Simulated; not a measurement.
# Molecular dynamics of B₃Si

- system: B₃Si, multiplicity 2
- method: ROKS PBE-d3bj/def2-SVP

The geometry comes from this level: r2SCAN-D4/def2-TZVP. Figures and captions count atoms from 1; the log counts them from 0 in places.

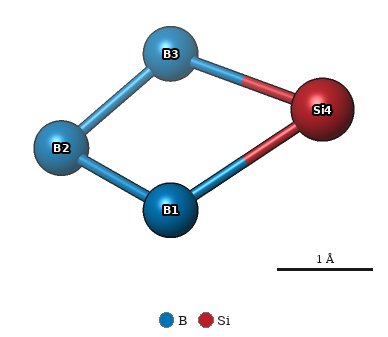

*The structure as given in the input (ball-and-stick view, seen at a tilt; atoms are numbered from 1 in the order of the input).*

Bond lengths as drawn: B–B 1.54 Å and B–Si 1.92 Å.

### Input
```yaml
crystal:
  periodic: [false, false, false]
  atoms:
    - {symbol: B, position_ang: [-0.832223, -0.504704, 0.050179]}
    - {symbol: B, position_ang: [-0.807876, 1.032431, 0.036619]}
    - {symbol: B, position_ang: [0.688365, 0.688506, -0.044143]}
    - {symbol: Si, position_ang: [0.951735, -1.216243, -0.042655]}
basis:
  gaussian: {orbitals: def2-SVP}
magnetization: {spin_polarized: false, initial_magnetization: 1}
hamiltonian: {xc: {name: PBE}, dispersion: d3bj}
md: {timestep: 1 fs, n_steps: 15, ensemble: nve, temperature: 1500, initial_velocities: maxwell_boltzmann, seed: 212}
scf: {omitted_lower_state_checks: [starts]}
```

Run on 4 threads of Arm Neoverse V1, 23 GiB of memory available, shared host.

Launch command:
```bash
dft run in.yaml --threads 4 --pin off --events-out ev --progress --plain --max-ram 3916MiB
```

### Log
```
Functional definition: PBE
  name "PBE"
  cite "Perdew, Burke & Ernzerhof, Phys. Rev. Lett. 77, 3865 (1996) doi:10.1103/PhysRevLett.77.3865"
  parent pbe
  parameter kappa = 0.804
  parameter beta = 0.06672455060314922
  exchange = pbe_x(kappa = kappa, mu = beta*pi^2/3)
  correlation = pbe_c(beta = beta)
these checks for a lower state are left out or cut short: starts
658 factors; their error is unknown
mean field evaluation 1: about -9878.5426 eV, gradient 4.8e1 eV
mean field evaluation 2: about -9805.1042 eV, gradient 1.2e2 eV
mean field evaluation 4: about -9883.1690 eV, gradient 3.4e1 eV
mean field evaluation 8: about -9888.7893 eV, gradient 5.6e-1 eV
mean field evaluation 16: about -9888.7426 eV, gradient 1.5e-3 eV
mean field -9888.74258801 eV, -363.4045872789 hartree, gradient 1.1e-5 eV, S^2 0.750000; 0 other end points of the search recorded, 0 dependent functions left out
the calculation of the forces begins
reference -9888.74261537 eV, -363.4045882845 hartree; 15, 14 occupied and 45, 46 virtual orbitals, 658 factors
md step     0: t =     0.00 fs  T =  1500.0 K  F+E_penalty+E_count = -9888.84819164 eV  E_kin = 0.387780 eV  conserved = -9888.46041165 eV  (33 SCF iters)
these checks for a lower state are left out or cut short: starts, cluster_reference, orbital_swaps, neighbouring_geometries, increment
658 factors; their error is unknown
mean field -9888.74892262 eV, -363.4048200715 hartree, gradient 2.3e-5 eV, S^2 0.750000; 0 other end points of the search recorded, 0 dependent functions left out
[... from here on the field's lines of each further geometry are left out, up to the last ...]
md step     1: t =     1.00 fs  T =  1525.6 K  F+E_penalty+E_count = -9888.85473611 eV  E_kin = 0.394387 eV  conserved = -9888.46034862 eV  (37 SCF iters)
md step     2: t =     2.00 fs  T =  1457.0 K  F+E_penalty+E_count = -9888.83667478 eV  E_kin = 0.376654 eV  conserved = -9888.46002117 eV  (37 SCF iters)
md step     3: t =     3.00 fs  T =  1311.9 K  F+E_penalty+E_count = -9888.79868400 eV  E_kin = 0.339149 eV  conserved = -9888.45953499 eV  (37 SCF iters)
md step     4: t =     4.00 fs  T =  1118.2 K  F+E_penalty+E_count = -9888.74807484 eV  E_kin = 0.289083 eV  conserved = -9888.45899177 eV  (37 SCF iters)
md step     5: t =     5.00 fs  T =   908.0 K  F+E_penalty+E_count = -9888.69320538 eV  E_kin = 0.234732 eV  conserved = -9888.45847293 eV  (37 SCF iters)
md step     6: t =     6.00 fs  T =   712.2 K  F+E_penalty+E_count = -9888.64216766 eV  E_kin = 0.184130 eV  conserved = -9888.45803717 eV  (37 SCF iters)
md step     7: t =     7.00 fs  T =   557.4 K  F+E_penalty+E_count = -9888.60181715 eV  E_kin = 0.144094 eV  conserved = -9888.45772325 eV  (37 SCF iters)
md step     8: t =     8.00 fs  T =   462.5 K  F+E_penalty+E_count = -9888.57711628 eV  E_kin = 0.119562 eV  conserved = -9888.45755406 eV  (37 SCF iters)
md step     9: t =     9.00 fs  T =   437.8 K  F+E_penalty+E_count = -9888.57072928 eV  E_kin = 0.113187 eV  conserved = -9888.45754262 eV  (37 SCF iters)
md step    10: t =    10.00 fs  T =   484.0 K  F+E_penalty+E_count = -9888.58280650 eV  E_kin = 0.125114 eV  conserved = -9888.45769233 eV  (37 SCF iters)
md step    11: t =    11.00 fs  T =   591.6 K  F+E_penalty+E_count = -9888.61094284 eV  E_kin = 0.152947 eV  conserved = -9888.45799584 eV  (36 SCF iters)
md step    12: t =    12.00 fs  T =   742.3 K  F+E_penalty+E_count = -9888.65032768 eV  E_kin = 0.191896 eV  conserved = -9888.45843182 eV  (37 SCF iters)
md step    13: t =    13.00 fs  T =   909.7 K  F+E_penalty+E_count = -9888.69413886 eV  E_kin = 0.235181 eV  conserved = -9888.45895835 eV  (36 SCF iters)
md step    14: t =    14.00 fs  T =  1062.8 K  F+E_penalty+E_count = -9888.73426660 eV  E_kin = 0.274760 eV  conserved = -9888.45950686 eV  (36 SCF iters)
the calculation of the forces begins
reference -9888.65820668 eV, -363.4014863222 hartree; 15, 14 occupied and 45, 46 virtual orbitals, 658 factors
these checks for a lower state are left out or cut short: starts
658 factors; their error is unknown
mean field -9888.65817893 eV, -363.4014853025 hartree, gradient 2.4e-5 eV, S^2 0.750000; 0 other end points of the search recorded, 0 dependent functions left out
the calculation of the forces begins
reference -9888.65820668 eV, -363.4014863222 hartree; 15, 14 occupied and 45, 46 virtual orbitals, 658 factors
md step    15: t =    15.00 fs  T =  1170.0 K  F+E_penalty+E_count = -9888.76244982 eV  E_kin = 0.302471 eV  conserved = -9888.45997888 eV  (15 SCF iters)
```

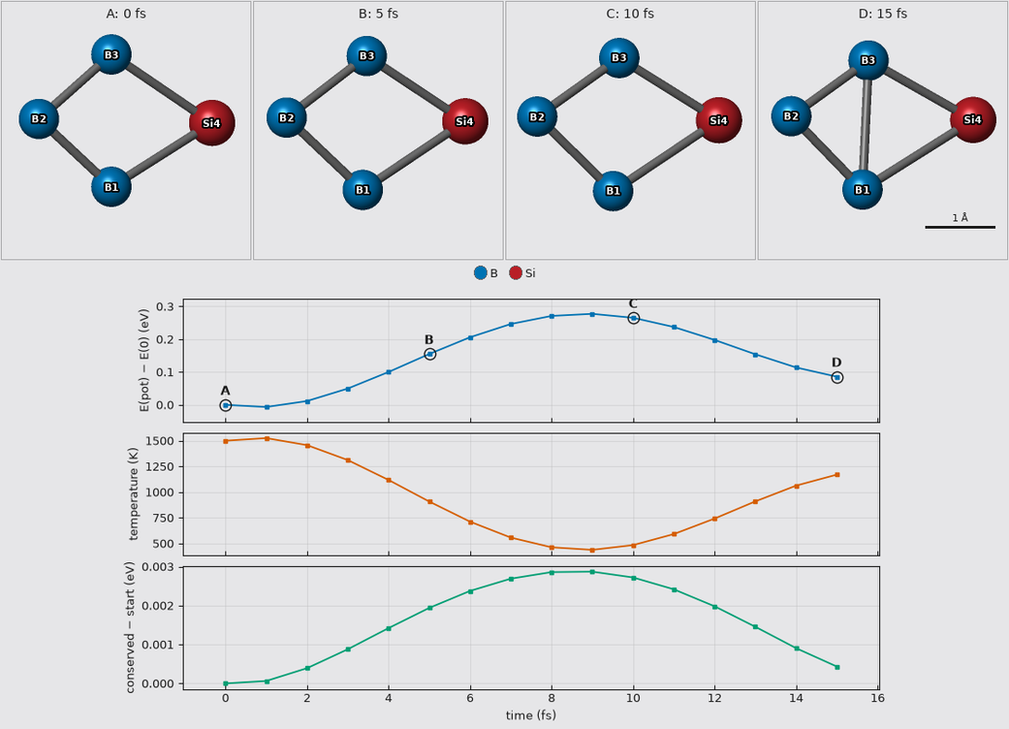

*Frames of the molecular dynamics (ball-and-stick, seen at an oblique angle) above the curves, on which the letters mark them.*

The trajectory kept here has 16 frames over 15 fs. The temperature starts at 1500 K, ranges from 438 to 1526 K and averages 733 K over the second half. The potential energy ends 0.086 eV above its first value. The conserved quantity stays within 0.0029 eV. After an unweighted best fit of the last frame on the first, the root-mean-square displacement is 0.09 Å.

```
Total energy: -9888.76247757 eV, -363.4053182066 hartree
Atom 0 at    -0.920334    -0.466442     0.024086 Å, force     1.327228     0.744319     0.043548 eV/Å
Atom 1 at    -0.835591     1.130118     0.071670 Å, force    -0.164578    -0.957237    -0.097659 eV/Å
Atom 2 at     0.628148     0.616599    -0.072293 Å, force    -0.263784     0.470742     0.065793 eV/Å
Atom 3 at     1.019494    -1.240893    -0.035268 Å, force    -0.898866    -0.257825    -0.011682 eV/Å
Dipole moment:     0.088504    -0.034661     0.003119 e Å
Checks for a lower state left out: starts
```

### Trajectory as extended XYZ (Å, eV, eV/Å), 16 frames, from step=0 to step=15
```
4
Properties=species:S:1:pos:R:3:forces:R:3 step=0 time_fs=0.0 energy=-9888.84819 temperature=1500.0
B    -0.8322   -0.5047    0.0502   -0.0374  -0.1490   0.0036
B    -0.8079    1.0324    0.0366   -0.5800   0.7411   0.0258
B     0.6884    0.6885   -0.0441    0.1535   0.0008  -0.0082
Si    0.9517   -1.2162   -0.0427    0.4639  -0.5928  -0.0212
4
Properties=species:S:1:pos:R:3:forces:R:3 step=1 time_fs=1.0 energy=-9888.85474 temperature=1525.6
B    -0.8412   -0.5105    0.0483    0.0656   0.3421  -0.0008
B    -0.8156    1.0484    0.0397   -0.0892   0.0641  -0.0026
B     0.6933    0.6752   -0.0467   -0.3511   0.3462   0.0217
Si    0.9563   -1.2151   -0.0421    0.3748  -0.7524  -0.0183
4
Properties=species:S:1:pos:R:3:forces:R:3 step=2 time_fs=2.0 energy=-9888.83668 temperature=1457.0
B    -0.8502   -0.5159    0.0465    0.1665   0.7696  -0.0010
B    -0.8235    1.0645    0.0428    0.3556  -0.5529  -0.0350
B     0.6980    0.6622   -0.0492   -0.8092   0.7020   0.0513
Si    0.9609   -1.2141   -0.0416    0.2871  -0.9187  -0.0153
4
Properties=species:S:1:pos:R:3:forces:R:3 step=3 time_fs=3.0 energy=-9888.79868 temperature=1311.9
B    -0.8590   -0.5207    0.0446    0.2665   1.1232   0.0019
B    -0.8310    1.0801    0.0458    0.7369  -1.0904  -0.0691
B     0.7019    0.6498   -0.0517   -1.2032   1.0497   0.0792
Si    0.9657   -1.2135   -0.0411    0.1998  -1.0825  -0.0120
4
Properties=species:S:1:pos:R:3:forces:R:3 step=4 time_fs=4.0 energy=-9888.74807 temperature=1118.2
B    -0.8675   -0.5245    0.0428    0.3666   1.4019   0.0072
B    -0.8378    1.0946    0.0488    1.0466  -1.5398  -0.1027
B     0.7048    0.6384   -0.0542   -1.5254   1.3712   0.1041
Si    0.9705   -1.2133   -0.0407    0.1122  -1.2333  -0.0086
4
Properties=species:S:1:pos:R:3:forces:R:3 step=5 time_fs=5.0 energy=-9888.69320 temperature=908.0
B    -0.8758   -0.5270    0.0409    0.4675   1.6109   0.0139
B    -0.8438    1.1079    0.0517    1.2829  -1.9000  -0.1343
B     0.7063    0.6282   -0.0565   -1.7748   1.6494   0.1256
Si    0.9754   -1.2135   -0.0402    0.0243  -1.3603  -0.0052
4
Properties=species:S:1:pos:R:3:forces:R:3 step=6 time_fs=6.0 energy=-9888.64217 temperature=712.2
B    -0.8836   -0.5281    0.0391    0.5697   1.7575   0.0211
B    -0.8485    1.1194    0.0545    1.4476  -2.1735  -0.1624
B     0.7062    0.6194   -0.0587   -1.9536   1.8690   0.1433
Si    0.9803   -1.2141   -0.0397   -0.0637  -1.4531  -0.0020
4
Properties=species:S:1:pos:R:3:forces:R:3 step=7 time_fs=7.0 energy=-9888.60182 temperature=557.4
B    -0.8909   -0.5276    0.0373    0.6729   1.8493   0.0284
B    -0.8520    1.1290    0.0572    1.5437  -2.3645  -0.1862
B     0.7044    0.6124   -0.0608   -2.0647   2.0178   0.1571
Si    0.9851   -1.2153   -0.0392   -0.1519  -1.5026   0.0008
4
Properties=species:S:1:pos:R:3:forces:R:3 step=8 time_fs=8.0 energy=-9888.57712 temperature=462.5
B    -0.8976   -0.5255    0.0355    0.7766   1.8921   0.0351
B    -0.8541    1.1364    0.0596    1.5739  -2.4767  -0.2048
B     0.7007    0.6071   -0.0627   -2.1100   2.0870   0.1669
Si    0.9899   -1.2169   -0.0387   -0.2405  -1.5024   0.0028
4
Properties=species:S:1:pos:R:3:forces:R:3 step=9 time_fs=9.0 energy=-9888.57073 temperature=437.8
B    -0.9036   -0.5216    0.0337    0.8795   1.8889   0.0410
B    -0.8548    1.1417    0.0619    1.5389  -2.5119  -0.2173
B     0.6952    0.6037   -0.0645   -2.0886   2.0719   0.1724
Si    0.9947   -1.2191   -0.0382   -0.3299  -1.4489   0.0039
4
Properties=species:S:1:pos:R:3:forces:R:3 step=10 time_fs=10.0 energy=-9888.58281 temperature=484.0
B    -0.9089   -0.5161    0.0320    0.9797   1.8399   0.0458
B    -0.8542    1.1447    0.0640    1.4378  -2.4695  -0.2227
B     0.6878    0.6021   -0.0662   -1.9968   1.9722   0.1730
Si    0.9993   -1.2218   -0.0377   -0.4207  -1.3426   0.0038
4
Properties=species:S:1:pos:R:3:forces:R:3 step=11 time_fs=11.0 energy=-9888.61094 temperature=591.6
B    -0.9132   -0.5090    0.0304    1.0744   1.7422   0.0491
B    -0.8522    1.1455    0.0659    1.2676  -2.3465  -0.2197
B     0.6786    0.6023   -0.0677   -1.8286   1.7918   0.1679
Si    1.0037   -1.2250   -0.0372   -0.5134  -1.1874   0.0027
4
Properties=species:S:1:pos:R:3:forces:R:3 step=12 time_fs=12.0 energy=-9888.65033 temperature=742.3
B    -0.9166   -0.5003    0.0287    1.1603   1.5903   0.0508
B    -0.8491    1.1443    0.0676    1.0242  -2.1382  -0.2070
B     0.6678    0.6041   -0.0690   -1.5762   1.5386   0.1558
Si    1.0080   -1.2285   -0.0367   -0.6083  -0.9907   0.0004
4
Properties=species:S:1:pos:R:3:forces:R:3 step=13 time_fs=13.0 energy=-9888.69414 temperature=909.7
B    -0.9190   -0.4901    0.0271    1.2336   1.3777   0.0506
B    -0.8451    1.1411    0.0691    0.7040  -1.8393  -0.1832
B     0.6555    0.6073   -0.0702   -1.2325   1.2239   0.1354
Si    1.0121   -1.2324   -0.0362   -0.7050  -0.7623  -0.0028
4
Properties=species:S:1:pos:R:3:forces:R:3 step=14 time_fs=14.0 energy=-9888.73427 temperature=1062.8
B    -0.9202   -0.4788    0.0256    1.2904   1.0974   0.0482
B    -0.8405    1.1362    0.0705    0.3060  -1.4456  -0.1469
B     0.6422    0.6116   -0.0713   -0.7938   0.8622   0.1056
Si    1.0159   -1.2366   -0.0358   -0.8025  -0.5140  -0.0069
4
Properties=species:S:1:pos:R:3:forces:R:3 step=15 time_fs=15.0 energy=-9888.76245 temperature=1170.0
B    -0.9203   -0.4664    0.0241    1.3272   0.7443   0.0435
B    -0.8356    1.1301    0.0717   -0.1646  -0.9572  -0.0977
B     0.6281    0.6166   -0.0723   -0.2638   0.4707   0.0658
Si    1.0195   -1.2409   -0.0353   -0.8989  -0.2578  -0.0117
```

### Key numbers

| quantity | value |
| --- | --- |
| outcome | finished |
| mean temperature over the second half | 733 K |
| trajectory | 15 steps, 15 fs |
| ensemble | nve |
| temperature in the input | 1500 K |
| time step | 1 fs |
| potential energy (last step) | −9888.7625 eV |
| mean-field energy (last step) | −9888.6582 eV |
| dispersion energy (last step) | −0.1043 eV |
| ⟨S²⟩ (last step) | 0.750 |
| SCF solution under orbital rotations (last step) | stable |
| largest force (length of the vector) (last step) | 1.522 eV/Å |
| dipole moment (last step) | 0.46 D |
| wall time | 9 s (CPU time 32 s) |
| peak memory | 0.26 GiB |

So short a trajectory is not equilibrated.
